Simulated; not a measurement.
**Single-point calculation of HfO$_{2}$ (charge −6)**

System: HfO$_{2}$ (3 atoms in the cell, total charge −6).
Method: DFT, LDA, plane waves, PAW, no spin polarisation.

The structure derives from an entry of the Crystallography Open Database. Some settings of this run were made unusual or wrong on purpose.

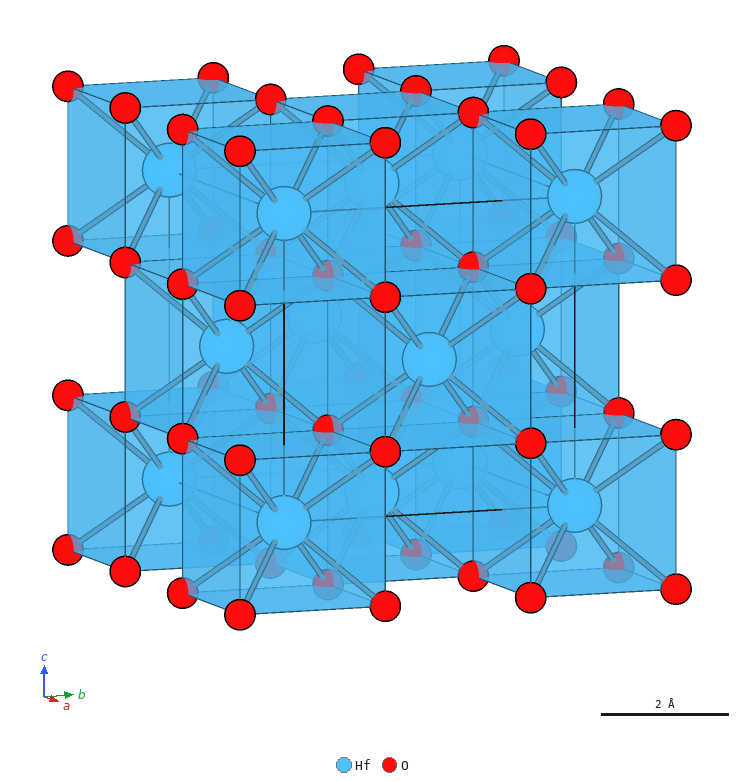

**Figure 1.** The structure as given in the input (polyhedral view of the cell 4 times as large as that of the calculation, set on its symmetry axes, seen slightly off an axis; polyhedra are completed across the faces of the cell).

**The input**
```yaml
crystal:
  lattice:
    - [0.0, 2.4756931874, 2.4756931874]
    - [2.4756931874, 0.0, 2.4756931874]
    - [2.4756931874, 2.4756931874, 0.0]
  atoms:
    - { symbol: Hf, position: [0.0, 0.0, 0.0] }
    - { symbol: O, position: [0.25, 0.25, 0.25] }
    - { symbol: O, position: [0.75, 0.75, 0.75] }
basis:
  ecutwfc: 420
kpoints:
  mp_grid: { grid: [8, 8, 8] }
hamiltonian:
  xc: lda
scf:
  occupations: { method: fixed }
  max_iter: 80
output:
  forces: true
  eigenvalues: true
  stress: true
total_charge: -6
```

Run on 1 thread of AMD EPYC (Zen 3), 32 GiB of memory available, shared host.

Launched with:
```bash
dft run input.yaml --threads 1 --pin off --max-ram 3072MiB --backend cpu --events-out ev --progress --plain --runs-dir out
```

**Log**
```
Engine: dft, x86_64-unknown-linux-gnu
Pseudopotentials: kind: paw
Pseudopotential: Hf, paw, valence charge 26, recommended cutoff 420 eV (normal), Hf.paw
Pseudopotential: O, paw, valence charge 6, recommended cutoff 420 eV (normal), O.paw
Functional definition: SPW92
  exchange = slater_x
  correlation = pw_c
Crystal: 3 atoms, lattice volume = 30.347 Å³
Basis set: ecut = 420 eV, 609 PW (Γ)
Bands: 27, of which v1, the nominal top of the filled ones, is band 22 counted from 1 (21 counted from 0)
Symmetry: 48 space group operations
Space group: Fm-3m (ITA 225), of the structure as read, at distance tolerance 3.1e-5 Å
k-points: 29 of 512
Non-local potential: Hf, projectors of the file, l = 0: 3, l = 1: 2, l = 2: 2, l = 3: 3
Non-local potential: O, projectors of the file, l = 0: 2, l = 1: 2, l = 2: 1
PAW form: soft (Blöchl's): semilocal exchange-correlation on the pseudo side does not see the compensation charge
PAW frozen core: Hf, regenerated for the run's functional, and the local potential with it (the file was generated under x = pbe(κ = 0.804, μ = 0.2195149727645171), c = pbe(β = 0.06672455060314922))
PAW frozen core: O, regenerated for the run's functional, and the local potential with it (the file was generated under x = pbe(κ = 0.804, μ = 0.2195149727645171), c = pbe(β = 0.06672455060314922))
PAW one-centre angular grid: Hf, 590 points (default); XC on 64 Gauss nodes
PAW one-centre angular grid: O, 110 points (default); XC on 64 Gauss nodes
Initial density: superposition of atomic densities (neutral atoms scaled as one to the charged cell's electrons: chi_scale 0, normalization atom), corrected by the library's trained network
Initial wavefunctions: pseudopotential atomic-orbital guess
Functional: x = slater, c = lda
SCF iter   1: F=—  HF=-16716.090573 eV  |F-HF|=—  |Δ(HF+E_count)|=         —  Δρ=2.86e0  dr2=2.35e3  ethr=1.77e-3  ⟨swp⟩=5.3  Hψ=3629  notcnv=0  defer=77
preconditioner: auto → none  [insulator: Δε(μ)=0.009 eV  Ē_g=21.351 eV  n_scr=14 (ndim 8)  ℏωp=43.7 eV  f_vac=0.054  ε∞_Penn≈5.2]
SCF iter   2: F=—  HF=-17974.217924 eV  |F-HF|=—  |Δ(HF+E_count)|=    1.26e3  Δρ=2.61e0  dr2=2.38e3  ethr=1.77e-3  ⟨swp⟩=8.2  Hψ=7214  notcnv=0  defer=78
SCF iter   3: F=—  HF=-16721.420888 eV  |F-HF|=—  |Δ(HF+E_count)|=    1.25e3  Δρ=1.02e0  dr2=3.90e2  ethr=1.77e-3  ⟨swp⟩=5.5  Hψ=5201  notcnv=0  defer=90
SCF iter   4: F=—  HF=-16484.432156 eV  |F-HF|=—  |Δ(HF+E_count)|=    2.37e2  Δρ=3.34e-1  dr2=1.68e1  ethr=1.77e-3  ⟨swp⟩=5.8  Hψ=3524  notcnv=0  defer=76
SCF iter   5: F=—  HF=-16507.901724 eV  |F-HF|=—  |Δ(HF+E_count)|=    2.35e1  Δρ=5.85e-1  dr2=1.43e2  ethr=1.77e-3  ⟨swp⟩=4.3  Hψ=2602  notcnv=0  defer=81  recentre
SCF iter   6: F=—  HF=-16457.713527 eV  |F-HF|=—  |Δ(HF+E_count)|=    5.02e1  Δρ=1.64e-1  dr2=9.26e0  ethr=1.77e-3  ⟨swp⟩=5.2  Hψ=2575  notcnv=0  defer=79
SCF iter   7: F=—  HF=-16456.462332 eV  |F-HF|=—  |Δ(HF+E_count)|=    1.25e0  Δρ=9.78e-2  dr2=1.16e0  ethr=1.77e-3  ⟨swp⟩=4.5  Hψ=1911  notcnv=0  defer=80
SCF iter   8: F=—  HF=-16455.835622 eV  |F-HF|=—  |Δ(HF+E_count)|=   6.27e-1  Δρ=3.52e-2  dr2=1.71e-1  ethr=1.77e-3  ⟨swp⟩=2.1  Hψ=1714  notcnv=0  defer=73
SCF iter   9: F=—  HF=-16455.999980 eV  |F-HF|=—  |Δ(HF+E_count)|=   1.64e-1  Δρ=3.45e-2  dr2=2.38e-1  ethr=3.90e-4  ⟨swp⟩=3.4  Hψ=1546  notcnv=0  defer=83  recentre
SCF iter  10: F=—  HF=-16455.784163 eV  |F-HF|=—  |Δ(HF+E_count)|=   2.16e-1  Δρ=7.87e-3  dr2=2.14e-2  ethr=3.90e-4  ⟨swp⟩=4.4  Hψ=2185  notcnv=0  defer=83
SCF iter  11: F=—  HF=-16455.759931 eV  |F-HF|=—  |Δ(HF+E_count)|=   2.42e-2  Δρ=1.18e-3  dr2=3.89e-4  ethr=4.87e-5  ⟨swp⟩=3.2  Hψ=1563  notcnv=0  defer=83
SCF iter  12: F=—  HF=-16455.759536 eV  |F-HF|=—  |Δ(HF+E_count)|=   3.94e-4  Δρ=1.32e-4  dr2=4.24e-6  ethr=8.83e-7  ⟨swp⟩=2.4  Hψ=1444  notcnv=0  defer=83
SCF iter  13: F=—  HF=-16455.759528 eV  |F-HF|=—  |Δ(HF+E_count)|=   8.25e-6  Δρ=3.69e-5  dr2=2.29e-7  ethr=9.64e-9  ⟨swp⟩=2.7  Hψ=1486  notcnv=0  defer=69
SCF iter  14: F=-16455.759528 eV  HF=-16455.759528 eV  |F-HF|=2.72e-8  |Δ(HF+E_count)|=   4.30e-7  Δρ=5.78e-6  dr2=1.29e-8  ethr=1.00e-12  ⟨swp⟩=4.6  Hψ=7595  notcnv=0
WARN: a fill by count may have filled part of one level: at k-index 28 the highest filled band, 25.095775 eV, and the lowest empty band, 25.095775 eV, stand 1.421e-14 eV apart, within the solve's uncertainty, 3.162e-4 eV. If they are one level, whatever splits it, however little, can move the result. A smearing (`scf.occupations.method` with a `width`) well over the split that the run's distortions make, where the deck can take one, can fill the level evenly. On an open shell (a free atom, a radical) an even fill, a smearing's or one that the run's symmetry operations hold, can lie tenths of an eV above a state that splits the level, and an energy difference taken against it is then off by as much. To look for that state on an open shell, re-run with `crystal.symmetry.detect: false`, without `crystal.symmetry.time_reversal: true` (on a non-collinear deck from a starting moment too), where the deck allows it, and compare the energies; that run can end on one of several states, or fail to converge. If the gap is true, a tighter SCF threshold (`scf.convergence.dr2_threshold`, or `saddle.dr2_threshold`, `phonons.dr2_threshold` by `fd` or `hamiltonian.hubbard.lr.dr2_threshold` where that key governs the SCF) lowers that uncertainty; where it stays it is the eigensolver's: a larger `scf.n_extra_bands` or, on support functions, `scf.eigensolver.kind: davidson` lowers it. See `scf.occupations.method`, Limitations, in the input reference
SCF 1 converged in 14 iterations: F = -16455.759528 eV  dr2 = 1.29e-8
  greatest PAW one-centre occupation: 0.999 electrons in one spin orbital (limit 2), on the Hf atom at site 0 (counted from 0), in its partial waves of l = 3
```

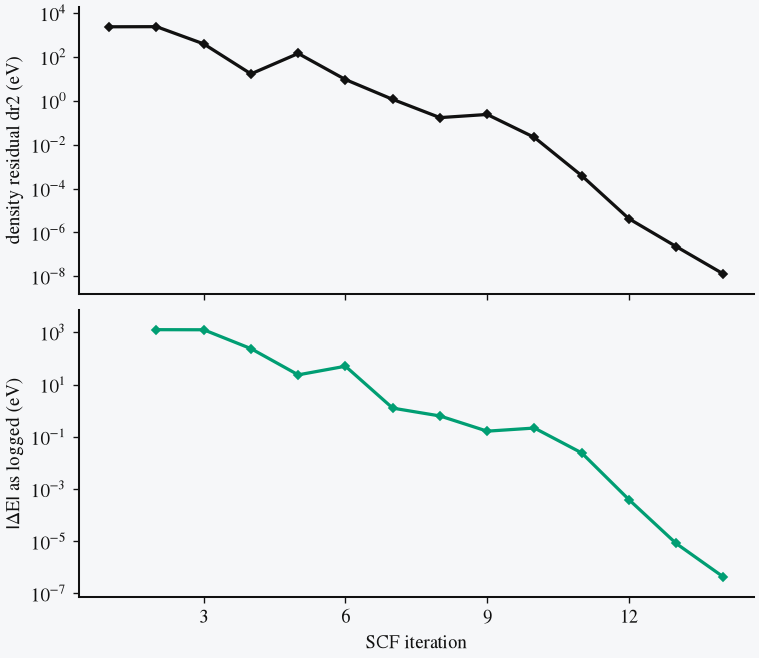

**Figure 2.** Convergence of the self-consistent field: density residual dr2 and size of the energy change against the SCF iteration. The residual comes down, with one marked jump up, by a factor of about 9, at step 5.

```
SCF converged after 14 iterations
Free energy (F): -16455.759528 eV
Harris-Foulkes:  -16455.759528 eV  (|F-HF|=2.72e-8)
Internal energy: -16455.759528 eV  (E = F + TS)
E sigma→0 (E₀):  -16455.759528 eV
Fermi energy:    25.784302 eV
--- Per-component energies (eV) ---
  E_band       = 283.784480
  E_kinetic    = 967.685298
  E_local      = -5596.960688  (includes V_loc(G=0)·N_el)
  E_nonlocal   = -1113.904994
  E_hartree    = 2647.923736
  E_xc         = -526.706875
  E_vxc        = -562.741037  (∫ρ·V_xc dr)
  E_paw        = -7007.907576  (= ΣΔE_a)
  E_vpaw       = 1293.860922  (= ΣTr[D̂ρ^β])
  E_aug_tail   = 0.005450  (compensation charges beyond the density's cutoff)
  E_ewald      = -5828.544964
  E_core_change = 2.651086  (= ΣΔE_core)
  E_smearing   = -0.000000  (= −TS)
  E_closure    = 0.000000  (closes the sum)
  E_deformation_potential = -159.703457  (in the stress; not in F)
  Σ components = -16455.759528   (vs F -16455.759528, Δ=0.00e0)
--- Forces (eV/Å), atoms counted from 1 ---
  atom   1  Hf    -0.00000000     0.00000000     0.00000000
  atom   2  O     -0.00000000    -0.00000000     0.00000000
  atom   3  O     -0.00000000    -0.00000000     0.00000000
  max |Σ_I F_I| component: 6.94e-18 eV/Å
--- Stress (GPa, compression-positive) ---
      -23.527950      -0.000000       0.000000
       -0.000000     -23.527950       0.000000
       -0.000000       0.000000     -23.527950
  P = ⅓ Tr σ = -23.5279 GPa (-235.279 kbar)
--- Band table (eV; the first three rows and the last of 29) ---
  k-point 0: bands = ["-40.7348", "-9.5352", "-9.5352", "-9.5352", "-3.5937", "-0.0340", "9.8854", "9.8854", "9.8854", "10.1490", "10.1490", "10.1490", "10.2659", "10.2659", "10.2659", "10.3553", "15.1566", "15.1566", "15.1566", "20.7432", "21.1223", "21.1223", "29.2808", "29.2808", "29.2808", "29.3935", "29.3935"]
  k-point 1: bands = ["-40.7304", "-9.7358", "-9.5516", "-9.5516", "-3.2420", "-0.2215", "9.9219", "9.9383", "9.9383", "10.1478", "10.1586", "10.1586", "10.2663", "10.3777", "10.3777", "10.7683", "14.6315", "14.8482", "14.8482", "21.4096", "21.4753", "21.4753", "27.5719", "28.6689", "28.6689", "29.9098", "30.2700"]
  k-point 2: bands = ["-40.7200", "-10.1535", "-9.5907", "-9.5907", "-2.5206", "-0.5174", "9.9277", "10.0199", "10.0199", "10.1581", "10.1874", "10.1874", "10.2671", "10.6774", "10.6774", "11.7469", "13.6432", "14.2917", "14.2917", "22.0252", "22.0252", "22.2665", "26.8056", "28.1331", "28.1331", "28.9998", "31.7955"]
  k-point 28: bands = ["-40.6954", "-10.2975", "-10.2975", "-9.8236", "-0.8149", "-0.8149", "9.3080", "9.9112", "9.9798", "10.1317", "10.1317", "10.3226", "10.3303", "10.3303", "10.6645", "13.0982", "13.0982", "14.4720", "15.6296", "21.2034", "22.8671", "25.0958", "25.0958", "26.8043", "29.2300", "31.2302", "32.1270"]
```

**What the run reported**

- outcome: converged
- space group (tolerance 0.01 Å): Fm-3m (225)
- electrons treated: 44
- free energy: −16455.7595 eV
- Fermi energy: 25.784 eV
- gap on the k-point mesh: none (metallic)
- pressure: −23.53 GPa
- largest force (length of the vector): under 0.001 eV/Å
- wall time: 3.2 s
- peak memory: 0.34 GiB

**Diagnosis**

This input holds a deliberate fault: a charge that the system can't hold (`total_charge`). The cell cannot bind or give up so many electrons; the background charge dominates. The run converged all the same; its numbers are those of the faulty input and shouldn't be used. Notes on the run: filled and empty bands overlap.
